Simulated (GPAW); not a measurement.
# LiF (Griceite): what the settings do to the optical spectrum

Aim: to see which settings the spectrum of LiF (Griceite) depends on, and what each costs.

Calculated with GPAW 26.7.0; DFT, PBE, plane-wave PAW (GPAW data sets), scalar-relativistic, RPA, optical limit.

**1. Starting point**

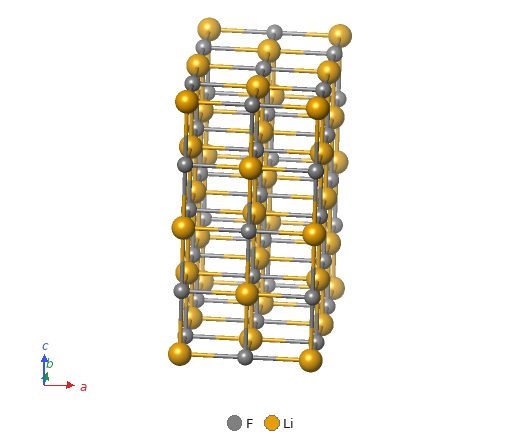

Start, viewed slightly off an axis; fluorine grey, lithium orange. 1×2×2 cells are drawn. This picture shows the conventional cell, with its axes. Some periodic images of atoms are drawn too.

Structure file:

```cif
data_structure
_symmetry_space_group_name_H-M 'Fm-3m'
_symmetry_Int_Tables_number 225
_cell_length_a 4.0280
_cell_length_b 4.0280
_cell_length_c 4.0280
_cell_angle_alpha 90.000
_cell_angle_beta 90.000
_cell_angle_gamma 90.000
_cell_volume 65.35
loop_
_atom_site_label
_atom_site_type_symbol
_atom_site_symmetry_multiplicity
_atom_site_Wyckoff_symbol
_atom_site_fract_x
_atom_site_fract_y
_atom_site_fract_z
_atom_site_occupancy
F1 F 4 b 0.50000 0.00000 0.00000 1
Li1 Li 4 a 0.00000 0.00000 0.00000 1
```

**2. Ground state**

The self-consistent density comes first; it also tells whether there is a gap, which decides the occupations and the need for a Drude term.

This step: DFT, PBE, plane-wave PAW (GPAW data sets), scalar-relativistic, ground state (GPAW 26.7.0).

File gs.py:

```python
from ase import Atoms
from ase.dft.bandgap import bandgap
from gpaw import GPAW, PW, FermiDirac

atoms = Atoms(['F', 'Li'],
              cell=[[0.000000000000, 2.014000000000, 2.014000000000],
                    [2.014000000000, 0.000000000000, 2.014000000000],
                    [2.014000000000, 2.014000000000, 0.000000000000]],
              scaled_positions=[[0.500000000000, 0.500000000000, 0.500000000000],
                                [0.000000000000, 0.000000000000, 0.000000000000]],
              pbc=[True, True, True])
atoms.calc = GPAW(mode=PW(500), xc='PBE', kpts={'size': (10, 10, 10), 'gamma': True},
                  occupations=FermiDirac(0.05), maxiter=150, txt='gs.txt')
print('energy (eV)', atoms.get_potential_energy())
print('Fermi level (eV)', atoms.calc.get_fermi_level())
print('valence electrons', atoms.calc.get_number_of_electrons())
print('gap (eV)', bandgap(atoms.calc, output=None)[0])
print('direct gap (eV)', bandgap(atoms.calc, direct=True, output=None)[0])
atoms.calc.write('gs.gpw')
```

The run is started by

```bash
$ OMP_NUM_THREADS=1 python gs.py
```

Numbers of over 12 decimals in the logs are rounded to 6 here.

Log:

```text
__  _  _
 | _ |_)|_||  |
 |__||  | ||/\| - 26.7.0

Versions:
  Python: 3.12.14
  ASE:    3.29.0
  Numpy:  2.5.5
  Scipy:  1.18.1
  Libxc:  7.0.0

Input parameters:
  mode=PW(ecut=500.0),
  kpts=MonkhorstPack(size=(10, 10, 10), gamma=True),
  maxiter=150,
  occupations=Occupations(name='fermi-dirac', width=0.05, fixmagmom=False),
  xc=XC(name='PBE')

Diagonalizing LCAO Hamiltonian
Converting LCAO to pw mode

[...]
|          6 |        23.529 |     0.000 |
|          7 |        23.530 |     0.000 |

Gap: 9.061 eV
Transition (v -> c):
  (s=0, k=3, n=3, [0.20, 0.10, 0.10]) -> (s=0, k=0, n=4, [0.00, 0.00, 0.00])
Direct/indirect transitions are different
Direct gap: 9.063 eV
Transition at: (s=0, k=0, n=3, [0.00, 0.00, 0.00])

--- standard output ---
energy (eV) -9.421374
Fermi level (eV) 2.918536
valence electrons 8.0
gap (eV) 9.060626
direct gap (eV) 9.063349
[key lines of the parts left out:]
Converged in 8 steps
Free energy:      -9.421374
dipole moment: (-2.308561, -2.308561, -2.308561)  # |e|*Ang
```

Elapsed: 4.4 s, on 1 thread of Arm Neoverse V1, shared host; peak memory 0.12 GiB.

Read-outs, printed or worked out from the files:

```
energy                 : -9.421 eV
Fermi energy           : 2.919 eV
gap on the k-mesh      : 9.061 eV
direct gap on the mesh : 9.063 eV
electrons              : 8
```

There is a gap, 9.06 eV on this mesh (points off the mesh can give less), so no carriers' term is needed.

**3. Bands for the response**

The response needs many more empty bands than the density does.

This step: DFT, PBE, plane-wave PAW (GPAW data sets), scalar-relativistic, bands at fixed density (GPAW 26.7.0).

File nscf.py:

```python
from ase.dft.bandgap import bandgap
from gpaw import GPAW, FermiDirac

calc = GPAW('gs.gpw').fixed_density(kpts={'size': (15, 15, 15), 'gamma': True}, nbands=22, convergence={'bands': 16},
                                    occupations=FermiDirac(0.001), txt='nscf.txt')
print('gap (eV)', bandgap(calc, output=None)[0])
print('direct gap (eV)', bandgap(calc, direct=True, output=None)[0])
print('top band over the Fermi level (eV)', min(calc.get_eigenvalues(kpt=k)[15] for k in range(len(calc.get_ibz_k_points()))) - calc.get_fermi_level())
calc.write('full.gpw', mode='all')
```

The run is started by

```bash
$ OMP_NUM_THREADS=1 python nscf.py
```

Log:

```text
Diagonalizing LCAO Hamiltonian
Converting LCAO to pw mode
convergence criteria:
- Maximum integral of absolute [eigenst]ate change: 4e-08 eV^2 / valence electron
maximum number of iterations: 150

SCF iterations
|iter     |      energy | eigst |  dens |
|iter:   1||             | +3.06 |       |
|iter:   2||             | +1.31 |       |
|iter:   3||             | -1.24 |       |
|iter:   4||             | -2.95 |       |
|iter:   5||             | -4.81 |       |
|iter:   6||             | -6.23 |       |
|iter:   7||             | -7.58c|       |
SCF steps: 7
  __  _  _
 | _ |_)|_||  |
 |__||  | ||/\| - 26.7.0

Versions:
  Python: 3.12.14
  ASE:    3.29.0
  Numpy:  2.5.5
  Scipy:  1.18.1
  Libxc:  7.0.0

Input parameters:
  mode=PW(ecut=500.0),
  convergence={'bands': 16},
  gpts=array([15, 15, 15]),
  kpts=MonkhorstPack(size=(15, 15, 15), gamma=True),
  maxiter=150,
  nbands=22,
  occupations=Occupations(name='fermi-dirac', width=0.001, fixmagmom=False),
  parallel={},
  xc=XC(name='PBE')

--- standard output ---
gap (eV) 9.061145
direct gap (eV) 9.063349
top band over the Fermi level (eV) 38.405033
```

Elapsed: 16 s, on 1 thread; peak memory 0.15 GiB.

**4. Dielectric function, RPA**

Local fields let the induced charge screen the field inside the cell, which as a rule lowers ε, most along directions where the density is uneven.

This step: DFT, PBE, plane-wave PAW (GPAW data sets), scalar-relativistic, RPA, optical limit (GPAW 26.7.0).

File df.py:

```python
from gpaw.response.df import DielectricFunction

df = DielectricFunction('full.gpw', frequencies={'type': 'nonlinear', 'domega0': 0.03, 'omega2': 8},
                        ecut=60,
                        eta=0.2,
                        nbands=16,
                        txt='df.txt')
for direction in ['x']:
    df.get_dielectric_function(xc='RPA', direction=direction, filename=f'df_{direction}.csv')
```

The run is started by

```bash
$ OMP_NUM_THREADS=1 python df.py
```

Log:

```text
Using integrator: PointIntegrator
NonLinearFrequencyDescriptor(from 0.000 to 70.275 eV, 506 points)
Nonperiodic BCs:  [False False False]
Using integrator: PointIntegrator
NonLinearFrequencyDescriptor(from 0.000 to 70.275 eV, 506 points)
Nonperiodic BCs:  [False False False]

Calculating chi0 body with:
    Ground state adapter containing:
    Number of spins: 1
    Number of kpoints: 3375
    Number of irreducible kpoints: 120
    Number of completely occupied states: 4
    Number of partially occupied states: 4

    Linear response parametrization:
    q_c: [0.0, 0.0, 0.0]
[...]
Calculating chi0 optical extensions with:
    Ground state adapter containing:
    Number of spins: 1
    Number of kpoints: 3375
    Number of irreducible kpoints: 120
    Number of completely occupied states: 4
    Number of partially occupied states: 4

    Linear response parametrization:
    Number of frequency points: 506
    Planewave cutoff: 60.0
    Number of bands: 16
    Number of planewaves: 15
    Broadening (eta): 0.2
Integrating chi0 head and wings.

Symmetries of q_c:
    Direct symmetries (Uq -> q): 48
    Indirect symmetries (TUq -> q): 0
In total 48 allowed symmetries.

120 groups of equivalent kpoints. 96.444444% reduction.

Integral kind: spectral function wings
```

It took 3.8 s on 1 thread; peak memory 0.17 GiB.

Numbers from this step:

```
electronic dielectric constant ε∞, mean over x, y and z (by symmetry where fewer were run) : 1.930
```

The Im ε, E ∥ x has structure finer than the step of the table below, so its rows give means over 2 eV, whole bins alone (the curve runs from 0 to 21.9 eV). Peaks (eV: height): 11.3: 2.24, 17.2: 1.75, 21.8: 2.89.

Values under the direct gap are tails of Lorentzian lines. Table of Im ε, E ∥ x by photon energy; means over each step:

```
photon energy (eV)  Im ε, E ∥ x
                 2      0.00361
                 4      0.00862
                 6       0.0187
                 8       0.0666
                10        0.920
                12         1.86
                14        0.935
                16        0.743
                18         1.17
                20         1.79
```

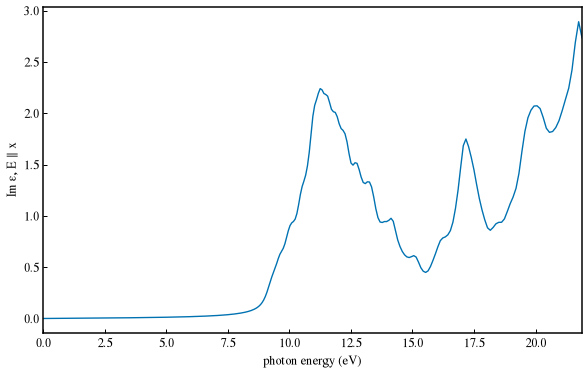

Im ε, E ∥ x, plotted against photon energy.

**5. ALDA kernel**

The adiabatic LDA kernel adds short-range exchange and correlation to the response; in crystals it binds no excitons.

This step: DFT, PBE, plane-wave PAW (GPAW data sets), scalar-relativistic, linear-response TDDFT with the ALDA kernel, optical limit (GPAW 26.7.0).

df.py: that of step 4 with these lines changed.

```diff
@@ -8,2 +8,2 @@
 for direction in ['x']:
-    df.get_dielectric_function(xc='RPA', direction=direction, filename=f'df_{direction}.csv')
+    df.get_dielectric_function(xc='ALDA', direction=direction, filename=f'df_{direction}.csv')
```

The run is started by

```bash
$ OMP_NUM_THREADS=1 python df.py
```

Log:

```text
Using integrator: PointIntegrator
NonLinearFrequencyDescriptor(from 0.000 to 70.275 eV, 506 points)
Nonperiodic BCs:  [False False False]
Using integrator: PointIntegrator
NonLinearFrequencyDescriptor(from 0.000 to 70.275 eV, 506 points)
Nonperiodic BCs:  [False False False]

Calculating chi0 body with:
    Ground state adapter containing:
    Number of spins: 1
    Number of kpoints: 3375
    Number of irreducible kpoints: 120
    Number of completely occupied states: 4
    Number of partially occupied states: 4

    Linear response parametrization:
    q_c: [0.0, 0.0, 0.0]
[...]
Calculating chi0 optical extensions with:
    Ground state adapter containing:
    Number of spins: 1
    Number of kpoints: 3375
    Number of irreducible kpoints: 120
    Number of completely occupied states: 4
    Number of partially occupied states: 4

    Linear response parametrization:
    Number of frequency points: 506
    Planewave cutoff: 60.0
    Number of bands: 16
    Number of planewaves: 15
    Broadening (eta): 0.2
Integrating chi0 head and wings.

Symmetries of q_c:
    Direct symmetries (Uq -> q): 48
    Indirect symmetries (TUq -> q): 0
In total 48 allowed symmetries.

120 groups of equivalent kpoints. 96.444444% reduction.

Integral kind: spectral function wings
```

Elapsed: 3.9 s, on 1 thread; peak memory 0.21 GiB.

Read-outs, printed or worked out from the files:

| Quantity | Value |
| --- | --- |
| electronic dielectric constant ε∞, mean over x, y and z (by symmetry where fewer were run) | 1.964 |
| main peak of Im epsilon, first axis | 21.16 eV |

The Im ε has structure finer than the step of the table below, so its rows give means over 2 eV, whole bins alone (the curve runs from 0 to 21.9 eV). Peaks (eV: height): base run 11.3: 2.24, 17.2: 1.75, 21.8: 2.89; ALDA kernel 11.3: 2.26, 17.1: 1.90, 21.2: 2.65.

The runs together. The Im ε by photon energy; means over each step:

| photon energy (eV) | base run | ALDA kernel |
| --- | --- | --- |
| 2 | 0.00361 | 0.00373 |
| 4 | 0.00862 | 0.00887 |
| 6 | 0.0187 | 0.0191 |
| 8 | 0.0666 | 0.0673 |
| 10 | 0.920 | 0.921 |
| 12 | 1.86 | 1.89 |
| 14 | 0.935 | 0.976 |
| 16 | 0.743 | 0.853 |
| 18 | 1.17 | 1.26 |
| 20 | 1.79 | 2.30 |

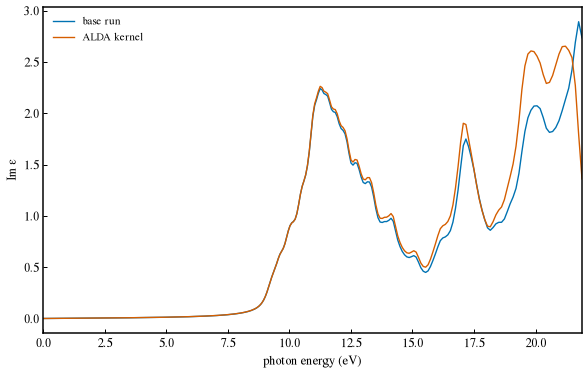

Im ε, plotted against photon energy.

ε∞ goes from 1.93 to 1.96, at about the same cost with the bands' step included (this step alone took 3.9 s, against 3.8 s).

**6. Outcome**

* electronic dielectric constant ε∞, mean over x, y and z (by symmetry where fewer were run) (RPA): 1.93

What this shows: ε∞ moves in “ALDA kernel” (+2 %). On the mesh the gap is 9.06 eV and the least direct gap 9.06 eV. In the base spectrum excitons and phonon-assisted transitions are missing; PBE gaps are as a rule too small, which pulls the onset down and ε∞ up. The sum runs over mesh points, so small or evenly spaced maxima can still be ripples of the mesh. In this version of GPAW the matrix elements of the optical limit are incomplete, which can lower ε − 1 by up to a tenth where first-row anions or d states rule, and shift it by more in d metals.

[Machine, clock and banner lines and Python warnings are left out of the logs.]

[Logs are printed without paths, hosts, clocks, repeated set-up lines and the standing remarks that a program may print on its own settings, such as how far it seeks lower states.]

[Hosts, paths, dates, database ids (printed as entryN), source tags and the programs' standing remarks are cut or masked in the printed files.]
